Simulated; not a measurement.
# Electronic density of states of 1T-PtS₂ monolayer compressed by 3 %

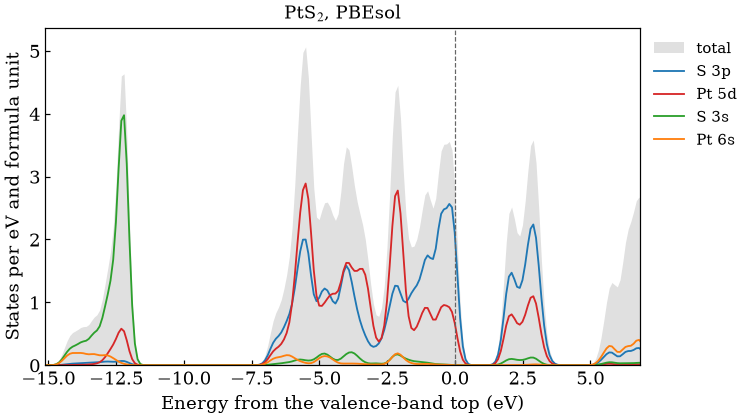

1T-PtS₂ monolayer compressed by 3 %, a = 3.437 Å in the plane. Calculated with the PBEsol functional (a plane-wave cutoff of 420 eV and 12 × 12 × 1 k-points). The curves are smoothed (Gaussian, σ = 0.16 eV). Zero is the top of the valence band. Much of the empty weight without a curve is what the projection leaves unassigned; the run counts them as Pt 6p, though other empty shells have a part in them.

The uppermost 1 eV of the filled states is mostly S 3p (72 %) with Pt 5d (26 %). A gap of 1.8 eV follows; the lowest empty states (up to 1.5 eV above the edge) are mainly S 3p (61 %) with Pt 5d (31 %). The tallest filled peak in the plot stands near −5.5 eV and is a mix of Pt 5d (57 %) and S 3p (39 %). Two groups of filled states stand apart in the plot, 4.9 eV from each other: 18 electrons per formula unit between −7.0 and 0.0 eV (S 3p and Pt 5d lead) and 4 electrons per formula unit between −14.5 and −11.9 eV (S 3s leads).

PBEsol as a rule gives too small a gap. The run has no spin–orbit coupling, which matters for Pt.

Run time: 2.7 s on 4 threads of Intel Xeon at 2.60GHz (Ice Lake), shared host (SCF, states at listed k-points and DOS, PBEsol, PtS2, 3 atoms, k-mesh 12×12×1, cutoff 420 eV).
